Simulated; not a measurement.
**AsO2 (Pnma) as a reference phase**

Aim: the relaxed structure and energy per atom of AsO2 (Pnma), a reference for formation energies.

Calculated with an electronic-structure code; plane-wave PAW DFT, PBEsol; relaxation of a reference phase for chemical potentials; PAW set soft_1.

### Step 1. The structure

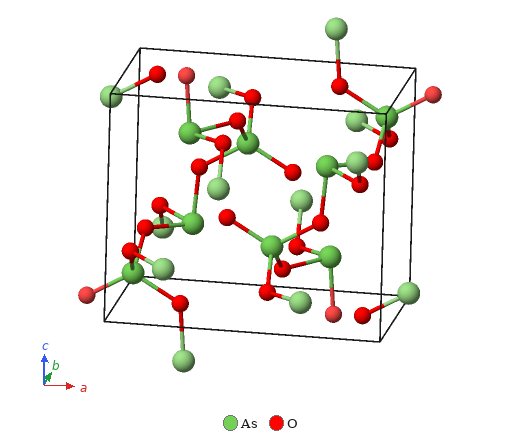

Start, viewed slightly off an axis; arsenic green, oxygen red. Some periodic images of atoms are drawn too.

### Step 2. Reference phase

Lattice and positions are set free, within the symmetry that the program keeps.

pbesol/input.yaml

```yaml
crystal:
  lattice:
    - [8.6147652, 0.0, 0.0]
    - [0.0, 5.2635072, 0.0]
    - [0.0, 0.0, 7.294836]
  atoms:
    - { symbol: As, position: [0.76592528, 0.25, 0.69931938] }
    - { symbol: As, position: [0.23407472, 0.75, 0.30068062] }
    - { symbol: As, position: [0.73407472, 0.75, 0.19931938] }
    - { symbol: As, position: [0.26592528, 0.25, 0.80068062] }
    - { symbol: As, position: [0.57412326, 0.25, 0.33006653] }
    - { symbol: As, position: [0.42587674, 0.75, 0.66993347] }
    - { symbol: As, position: [0.92587674, 0.75, 0.83006653] }
    - { symbol: As, position: [0.07412326, 0.25, 0.16993347] }
    - { symbol: O, position: [0.40903078, 0.25, 0.44273821] }
    - { symbol: O, position: [0.59096922, 0.75, 0.55726179] }
    - { symbol: O, position: [0.09096922, 0.75, 0.94273821] }
    - { symbol: O, position: [0.90903078, 0.25, 0.05726179] }
    - { symbol: O, position: [0.7479458, 0.25, 0.4492436] }
    - { symbol: O, position: [0.2520542, 0.75, 0.5507564] }
    - { symbol: O, position: [0.7520542, 0.75, 0.9492436] }
    - { symbol: O, position: [0.2479458, 0.25, 0.0507564] }
    - { symbol: O, position: [0.08810908, 0.99573762, 0.31792794] }
    - { symbol: O, position: [0.91189092, 0.49573762, 0.68207206] }
    - { symbol: O, position: [0.41189092, 0.00426238, 0.81792794] }
    - { symbol: O, position: [0.58810908, 0.50426238, 0.18207206] }
    - { symbol: O, position: [0.91189092, 0.00426238, 0.68207206] }
    - { symbol: O, position: [0.08810908, 0.50426238, 0.31792794] }
    - { symbol: O, position: [0.58810908, 0.99573762, 0.18207206] }
    - { symbol: O, position: [0.41189092, 0.49573762, 0.81792794] }
basis:
  ecutwfc: 420
  xc_grid: 2
hamiltonian:
  xc: pbesol
  pseudopotentials: { kind: paw, paw: { folder: soft_1 }, xc_functional: pbe }
kpoints:
  mp_grid: { grid: [3, 5, 4] }
scf:
  occupations: { method: fermi_dirac, width: 0.01 }
  max_iter: 150
output:
  forces: true
  stress: true
relax:
  f_tol: 0.01
  max_steps: 60
  cell: {}
checkpoint:
  write: "../pbesol.run"
  compress: false
  write_wavefunctions: false
  write_every: 100000
```

Command:

```
$ dft run input.yaml --threads 4 --pin off --max-ram 6594MiB --backend cpu --events-out ev --progress --plain --runs-dir out
```

Numbers of over 12 decimals in the logs are rounded to 6 here.

What it wrote:

```text
[... repeated set-up lines and file paths are left out, and long positions are rounded to six places ...]
Engine: dft, aarch64-unknown-linux-gnu
Pseudopotentials: kind: paw
Pseudopotential: As, paw, valence charge 15, recommended cutoff 420 eV (normal), soft_1/As.paw
Pseudopotential: O, paw, valence charge 6, recommended cutoff 420 eV (normal), soft_1/O.paw
Functional definition: PBEsol
  exchange = pbesol_x
  correlation = pbesol_c
Crystal: 24 atoms, lattice volume = 330.776 Å³
Basis set: ecut = 420 eV, 6429 PW (Γ), exchange–correlation on 120×72×100 points (8 copies of the dense FFT grid, shifted against one another)
Bands: 132, of which v1, the nominal top of the filled ones, is band 108 counted from 1 (107 counted from 0)
Symmetry: 8 space group operations
Space group: Pnma (ITA 62), of the structure as read, at distance tolerance 6.9e-5 Å
k-points: 18 of 60
Non-local potential: As, projectors of the file, l = 0: 2, l = 1: 2, l = 2: 3, l = 3: 1
Non-local potential: O, projectors of the file, l = 0: 2, l = 1: 2, l = 2: 1
PAW form: soft (Blöchl's): semilocal exchange-correlation on the pseudo side does not see the compensation charge
PAW frozen core: As, regenerated for the run's functional, and the local potential with it (the file was generated under x = pbe(κ = 0.804, μ = 0.219515), c = pbe(β = 0.066725))
PAW frozen core: O, regenerated for the run's functional, and the local potential with it (the file was generated under x = pbe(κ = 0.804, μ = 0.219515), c = pbe(β = 0.066725))
PAW one-centre angular grid: As, 590 points (default); XC on 64 Gauss nodes
PAW one-centre angular grid: O, 110 points (default); XC on 64 Gauss nodes
Initial density: superposition of atomic densities (chi_scale 0.1, normalization cell, long waves kept (reshape's long-wave potential 0.15 eV rms))
Initial wavefunctions: pseudopotential atomic-orbital guess
Functional: x = pbesol(κ = 0.804, μ = 0.123457), c = pbesol(β = 0.046)
SCF iter   1: F=—  HF=-47468.410914 eV  |F-HF|=—  |Δ(HF+E_count)|=         —  Δρ=7.65e-2  dr2=1.30e1  ethr=3.10e-3  ⟨swp⟩=5.2  Hψ=8875  notcnv=0  defer=32
preconditioner: auto → Resta (q_TF=auto, 2.541 Å⁻¹)  ε∞=3.9  [insulator: Δε(μ)=4.158 eV  Ē_g=14.054 eV  σ=0.010 eV  W_gap=1.00  n_scr=86 (ndim 8)  ℏωp=23.8 eV  f_vac=0.065  D(μ)=0.00/eV (n_scr^D=0)  ε∞_Penn≈3.9]
SCF iter   2: F=—  HF=-47465.656017 eV  |F-HF|=—  |Δ(HF+E_count)|=    2.75e0  Δρ=3.79e-2  dr2=2.28e0  ethr=3.10e-3  ⟨swp⟩=3.0  Hψ=3926  notcnv=0  defer=335
SCF iter   3: F=—  HF=-47465.231758 eV  |F-HF|=—  |Δ(HF+E_count)|=   4.24e-1  Δρ=1.40e-2  dr2=5.20e-1  ethr=1.06e-3  ⟨swp⟩=2.7  Hψ=2792  notcnv=0  defer=335
SCF iter   4: F=—  HF=-47465.165828 eV  |F-HF|=—  |Δ(HF+E_count)|=   6.59e-2  Δρ=4.28e-3  dr2=4.58e-2  ethr=2.41e-4  ⟨swp⟩=3.0  Hψ=3235  notcnv=0  defer=335
SCF iter   5: F=—  HF=-47465.167490 eV  |F-HF|=—  |Δ(HF+E_count)|=   1.66e-3  Δρ=1.76e-3  dr2=6.33e-3  ethr=2.12e-5  ⟨swp⟩=3.0  Hψ=3896  notcnv=0  defer=349
SCF iter   6: F=—  HF=-47465.172695 eV  |F-HF|=—  |Δ(HF+E_count)|=   5.21e-3  Δρ=5.47e-4  dr2=8.38e-4  ethr=2.93e-6  ⟨swp⟩=2.9  Hψ=3974  notcnv=0  defer=349
SCF iter   7: F=—  HF=-47465.172857 eV  |F-HF|=—  |Δ(HF+E_count)|=   1.62e-4  Δρ=1.76e-4  dr2=1.10e-4  ethr=3.88e-7  ⟨swp⟩=2.0  Hψ=4007  notcnv=0  defer=349
SCF iter   8: F=—  HF=-47465.173058 eV  |F-HF|=—  |Δ(HF+E_count)|=   2.01e-4  Δρ=5.50e-5  dr2=1.05e-5  ethr=5.09e-8  ⟨swp⟩=2.0  Hψ=3235  notcnv=0  defer=349
SCF iter   9: F=—  HF=-47465.172439 eV  |F-HF|=—  |Δ(HF+E_count)|=   6.19e-4  Δρ=4.11e-5  dr2=4.60e-6  ethr=4.86e-9  ⟨swp⟩=2.0  Hψ=3251  notcnv=0  defer=349
SCF iter  10: F=—  HF=-47465.172439 eV  |F-HF|=—  |Δ(HF+E_count)|=   1.45e-8  Δρ=1.40e-5  dr2=6.04e-7  ethr=2.13e-9  ⟨swp⟩=2.0  Hψ=3227  notcnv=0  defer=349
SCF iter  11: F=-47465.172439 eV  HF=-47465.172439 eV  |F-HF|=3.67e-9  |Δ(HF+E_count)|=   4.89e-7  Δρ=4.35e-6  dr2=6.90e-8  ethr=4.63e-11  ⟨swp⟩=4.0  Hψ=7610  notcnv=0
SCF 1 converged in 11 iterations: F = -47465.172439 eV  dr2 = 6.90e-8
  greatest PAW one-centre occupation: 1.000 electrons in one spin orbital (limit 2), on the As atom at site 7 (counted from 0), in its partial waves of l = 2
relax step   1: F+E_penalty+E_count = -47465.17243949 eV  Δ(F+E_penalty+E_count) = +0.000e0 eV  max|allowed force component| = 2.914e-1 eV/Å  Δτ_max = 0.0000 Å  P = +0.854 GPa  Ω = 330.776 Å³  (11 SCF iters, dr2 threshold 1.00e-7 eV, accepted)
[... the SCF cycles and remarks between the steps are left out from here to the last step ...]
relax step   2: F+E_penalty+E_count = -47465.18012070 eV  Δ(F+E_penalty+E_count) = -7.681e-3 eV  max|allowed force component| = 1.507e-1 eV/Å  Δτ_max = 0.0388 Å  P = +0.528 GPa  Ω = 332.618 Å³  energy of the carried Pulay correction = -4.826e-3 eV  (7 SCF iters, dr2 threshold 2.40e-6 eV, accepted)
relax step   3: F+E_penalty+E_count = -47465.18665067 eV  Δ(F+E_penalty+E_count) = -6.530e-3 eV  max|allowed force component| = 8.788e-2 eV/Å  Δτ_max = 0.0156 Å  P = +0.211 GPa  Ω = 332.930 Å³  energy of the carried Pulay correction = -5.642e-3 eV  (6 SCF iters, dr2 threshold 1.42e-6 eV, accepted)
relax step   4: F+E_penalty+E_count = -47465.19022572 eV  Δ(F+E_penalty+E_count) = -3.575e-3 eV  max|allowed force component| = 3.746e-2 eV/Å  Δτ_max = 0.0100 Å  P = +0.035 GPa  Ω = 332.423 Å³  energy of the carried Pulay correction = -4.315e-3 eV  (6 SCF iters, dr2 threshold 4.83e-7 eV, accepted)
relax step   5: F+E_penalty+E_count = -47465.19221381 eV  Δ(F+E_penalty+E_count) = -1.988e-3 eV  max|allowed force component| = 4.083e-2 eV/Å  Δτ_max = 0.0097 Å  P = +0.009 GPa  Ω = 332.073 Å³  energy of the carried Pulay correction = -3.401e-3 eV  (7 SCF iters, dr2 threshold 8.77e-8 eV, accepted)
relax step   6: F+E_penalty+E_count = -47465.19526516 eV  Δ(F+E_penalty+E_count) = -3.051e-3 eV  max|allowed force component| = 7.295e-3 eV/Å  Δτ_max = 0.0177 Å  P = -0.011 GPa  Ω = 331.317 Å³  energy of the carried Pulay correction = -1.419e-3 eV  (7 SCF iters, dr2 threshold 1.04e-7 eV, accepted)
Initial wavefunctions: pseudopotential atomic-orbital guess (no wavefunctions were taken with the density)
iter 1 solved again at ethr=1.52e-7 eV; its pass at ethr=3.10e-3 eV (dr2=3.28e-4 eV) is discarded
SCF iter   1: F=—  HF=-47465.197544 eV  |F-HF|=—  |Δ(HF+E_count)|=         —  Δρ=4.30e-5  dr2=5.04e-7  ethr=1.52e-7  ⟨swp⟩=3.6  Hψ=15234  notcnv=0
SCF iter   2: F=—  HF=-47465.196986 eV  |F-HF|=—  |Δ(HF+E_count)|=   5.58e-4  Δρ=2.20e-5  dr2=1.47e-7  ethr=2.33e-10  ⟨swp⟩=2.0  Hψ=4156  notcnv=0
SCF iter   3: F=—  HF=-47465.196997 eV  |F-HF|=—  |Δ(HF+E_count)|=   1.06e-5  Δρ=4.38e-6  dr2=4.25e-8  ethr=6.80e-11  ⟨swp⟩=2.0  Hψ=3498  notcnv=0
SCF iter   4: F=—  HF=-47465.196997 eV  |F-HF|=—  |Δ(HF+E_count)|=   5.02e-8  Δρ=8.09e-7  dr2=2.24e-9  ethr=1.97e-11  ⟨swp⟩=2.0  Hψ=3315  notcnv=0
SCF iter   5: F=—  HF=-47465.196997 eV  |F-HF|=—  |Δ(HF+E_count)|=   4.25e-9  Δρ=4.54e-7  dr2=8.36e-10  ethr=1.04e-12  ⟨swp⟩=2.0  Hψ=3382  notcnv=0
SCF iter   6: F=-47465.196997 eV  HF=-47465.196997 eV  |F-HF|=7.28e-12  |Δ(HF+E_count)|=   1.01e-9  Δρ=2.22e-7  dr2=1.19e-10  ethr=1.00e-12  ⟨swp⟩=3.0  Hψ=8208  notcnv=0
SCF 7 converged in 6 iterations: F = -47465.196997 eV  dr2 = 1.19e-10
relax step   7: F+E_penalty+E_count = -47465.19699664 eV  Δ(F+E_penalty+E_count) = -1.731e-3 eV  max|allowed force component| = 7.409e-3 eV/Å  Δτ_max = 0.0000 Å  P = -0.006 GPa  Ω = 331.317 Å³  stress off target by 3.03e-2 GPa  SCF on the basis re-selected at this cell (its energy is not comparable with the rows above)  (6 SCF iters)
basis re-selected at this cell: Δ(F+E_penalty+E_count) = -1.731e-3 eV, ΔP = +0.005 GPa vs the last step (what re-selecting the basis moved, of the pressure what is left beyond the Pulay correction that the steps carried, after the strain that the cell walked [...]
SCF converged after 6 iterations
Free energy (F): -47465.196997 eV
Harris-Foulkes:  -47465.196997 eV  (|F-HF|=7.28e-12)
Internal energy: -47465.196997 eV  (E = F + TS)
E sigma→0 (E₀):  -47465.196997 eV
Fermi energy:    6.425548 eV
--- Per-component energies (eV) ---
  E_band       = -2782.514208
  E_kinetic    = 3456.905058
  E_local      = -25425.839908  (includes V_loc(G=0)·N_el)
  E_nonlocal   = -2264.534304
  E_hartree    = 12551.954779
  E_xc         = -1676.907533
  E_vxc        = -2023.160452  (∫ρ·V_xc dr)
  E_paw        = -18299.618603  (= ΣΔE_a)
  E_vpaw       = -1629.806397  (= ΣTr[D̂ρ^β])
  E_aug_tail   = 0.012067  (compensation charges beyond the density's cutoff)
  E_ewald      = -15815.464601
  E_core_change = 8.296048  (= ΣΔE_core)
  E_smearing   = -0.000000  (= −TS)
  E_closure    = -0.000000  (closes the sum)
  Σ components = -47465.196997   (vs F -47465.196997, Δ=0.00e0)
--- Forces (eV/Å), atoms counted from 1 ---
  atom   1  As    -0.00027368    -0.00000000     0.00417363
  atom   2  As     0.00027368     0.00000000    -0.00417363
  atom   3  As     0.00027368    -0.00000000     0.00417363
  atom   4  As    -0.00027368     0.00000000    -0.00417363
  atom   5  As    -0.00197711     0.00000000    -0.00297000
  atom   6  As     0.00197711    -0.00000000     0.00297000
  atom   7  As     0.00197711     0.00000000    -0.00297000
  atom   8  As    -0.00197711    -0.00000000     0.00297000
  atom   9  O      0.00276385     0.00000000    -0.00029208
  atom  10  O     -0.00276385     0.00000000     0.00029208
  atom  11  O     -0.00276385     0.00000000    -0.00029208
  atom  12  O      0.00276385     0.00000000     0.00029208
  atom  13  O     -0.00167602     0.00000000    -0.00036522
  atom  14  O      0.00167602     0.00000000     0.00036522
  atom  15  O      0.00167602    -0.00000000    -0.00036522
  atom  16  O     -0.00167602     0.00000000     0.00036522
  atom  17  O      0.00406054     0.00740910    -0.00037276
  atom  18  O     -0.00406054     0.00740910     0.00037276
  atom  19  O     -0.00406054    -0.00740910    -0.00037276
  atom  20  O      0.00406054    -0.00740910     0.00037276
  atom  21  O     -0.00406054    -0.00740910     0.00037276
  atom  22  O      0.00406054    -0.00740910    -0.00037276
  atom  23  O      0.00406054     0.00740910     0.00037276
  atom  24  O     -0.00406054     0.00740910    -0.00037276
  max |Σ_I F_I| component: 1.73e-18 eV/Å
--- Stress (GPa, compression-positive) ---
       -0.012422       0.000000       0.000000
        0.000000       0.024906       0.000000
        0.000000       0.000000      -0.030346
  P = ⅓ Tr σ = -0.0060 GPa (-0.060 kbar)
--- Relaxed structure (6 steps of the walk, 6 accepted, 1 SCFs on fresh bases) ---
  F+E_penalty+E_count = -47465.19699664 eV   max|allowed force component| = 7.409e-3 eV/Å   (the final SCF, on the basis selected at the relaxed cell)
  cell:  # Å, volume = 331.3166 Å³
    - [8.655788, 0, 0]
    - [0, 5.261530, -9.099796005323704e-19]
    - [0, -1.2611651693435842e-18, 7.274857]
  atoms:
    - { symbol: As, position: [0.767449, 0.250000, 0.705484] }
    - { symbol: As, position: [0.232551, 0.75, 0.294516] }
    - { symbol: As, position: [0.732551, 0.75, 0.205484] }
    - { symbol: As, position: [0.267449, 0.250000, 0.794516] }
    - { symbol: As, position: [0.573783, 0.250000, 0.334589] }
    - { symbol: As, position: [0.426217, 0.75, 0.665411] }
    - { symbol: As, position: [0.926217, 0.75, 0.834589] }
    - { symbol: As, position: [0.073783, 0.250000, 0.165411] }
    - { symbol: O, position: [0.408493, 0.250000, 0.445164] }
    - { symbol: O, position: [0.591507, 0.75, 0.554836] }
    - { symbol: O, position: [0.091507, 0.75, 0.945164] }
    - { symbol: O, position: [0.908493, 0.250000, 0.054836] }
    - { symbol: O, position: [0.747807, 0.250000, 0.452774] }
    - { symbol: O, position: [0.252193, 0.75, 0.547226] }
    - { symbol: O, position: [0.752193, 0.75, 0.952774] }
    - { symbol: O, position: [0.247807, 0.250000, 0.047226] }
    - { symbol: O, position: [0.086647, 0.996300, 0.315993] }
    - { symbol: O, position: [0.913353, 0.496300, 0.684007] }
    - { symbol: O, position: [0.413353, 0.003700, 0.815993] }
    - { symbol: O, position: [0.586647, 0.503700, 0.184007] }
    - { symbol: O, position: [0.913353, 0.003700, 0.684007] }
    - { symbol: O, position: [0.086647, 0.503700, 0.315993] }
    - { symbol: O, position: [0.586647, 0.996300, 0.184007] }
    - { symbol: O, position: [0.413353, 0.496300, 0.815993] }
```

Elapsed: 79 s, on 4 threads of Arm Neoverse V2, shared host; peak memory 1.4 GiB.

Step by step:

```tsv
step	energy less that of the first step (eV)	largest force component (eV/Å)	pressure (GPa)	volume (Å³)
1	0.0000	0.2914	0.85	330.78
2	-0.0077	0.1507	0.53	332.62
3	-0.0142	0.0879	0.21	332.93
4	-0.0178	0.0375	0.04	332.42
5	-0.0198	0.0408	0.01	332.07
6	-0.0228	0.0073	-0.01	331.32
7*	-0.0246	0.0074	-0.01	331.32
```

Relaxation steps marked * repeat the geometry before them on a plane-wave basis chosen anew for their cell, so energy and pressure can jump there.

Forces are held to the 8 operations that the run works with; a distortion that breaks them can't arise in this run.

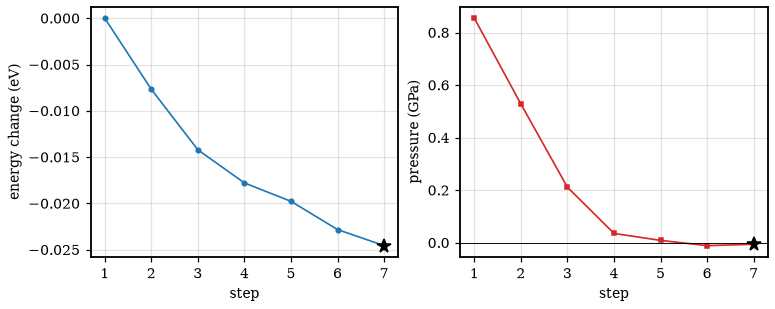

Energy and pressure along the relaxation. Stars mark steps on a basis chosen anew.

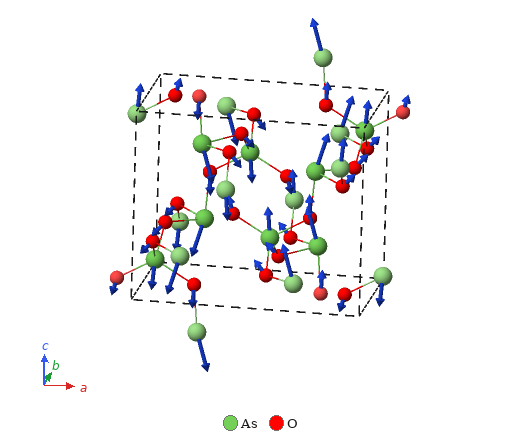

Displacements in the relaxation, exaggerated, measured against the changing cell; the longest in the cell stands for 0.05 Å. Some periodic images of atoms are drawn too.

```tsv
conventional cell, symmetrised	before	after	change
a (Å)	8.615	8.656	+0.5 %
b (Å)	5.264	5.262	-0.0 %
c (Å)	7.295	7.275	-0.3 %
volume (Å³/atom)	13.78	13.80	+0.2 %
```

The atoms that moved most (Å, as changes of fractional coordinates times the final cell):

```tsv
atom	dx	dy	dz	length
As4	0.013	0.000	-0.045	0.047
As2	-0.013	0.000	-0.045	0.047
As3	-0.013	0.000	0.045	0.047
As1	0.013	0.000	0.045	0.047
As6	0.003	0.000	-0.033	0.033
As5	-0.003	0.000	0.033	0.033
As7	0.003	0.000	0.033	0.033
As8	-0.003	0.000	-0.033	0.033
```

Final coordinates:

```
As O
1.0
     8.65579    0.00000    0.00000
     0.00000    5.26153    0.00000
     0.00000    0.00000    7.27486
As O
8 16
Direct
  0.76745 0.25000 0.70548
  0.23255 0.75000 0.29452
  0.73255 0.75000 0.20548
  0.26745 0.25000 0.79452
  0.57378 0.25000 0.33459
  0.42622 0.75000 0.66541
  0.92622 0.75000 0.83459
  0.07378 0.25000 0.16541
  0.40849 0.25000 0.44516
  0.59151 0.75000 0.55484
  0.09151 0.75000 0.94516
  0.90849 0.25000 0.05484
  0.74781 0.25000 0.45277
  0.25219 0.75000 0.54723
  0.75219 0.75000 0.95277
  0.24781 0.25000 0.04723
  0.08665 0.99630 0.31599
  0.91335 0.49630 0.68401
  0.41335 0.00370 0.81599
  0.58665 0.50370 0.18401
  0.91335 0.00370 0.68401
  0.08665 0.50370 0.31599
  0.58665 0.99630 0.18401
  0.41335 0.49630 0.81599
```

This step gave:

* energy per atom on the program's zero: -1977.7165 eV

The relaxation ends with a largest force component of 0.0074 eV/Å and a pressure of -0.01 GPa.

### Step 3. Summary of results

```json
{
  "formation energy from As (grey arsenic (A7)) and O (O2 molecule)": "-1.179 eV/atom",
  "volume per atom, start and end": "13.78 and 13.80 Å³",
  "cell vectors at the end, lengths": "8.656, 5.262, 7.275 Å"
}
```

The cell grew by 0.2 % in volume. From the first step to the last the energy fell by 0.025 eV, across changes of basis, and the largest move was 0.047 Å (As4 and 3 other atoms alike). The energy per atom is on the program's own zero and has a meaning only in differences between runs alike.

[Logs are printed without paths, hosts, clocks, repeated set-up lines and the standing remarks that a program may print on its own settings, such as how far it seeks lower states.]

[Elemental Th, Pa, Ac and Ra were run at their measured lattice, without relaxation.]

[Hosts, paths, dates, database ids (printed as entryN), source tags and the programs' standing remarks are cut or masked in the printed files.]
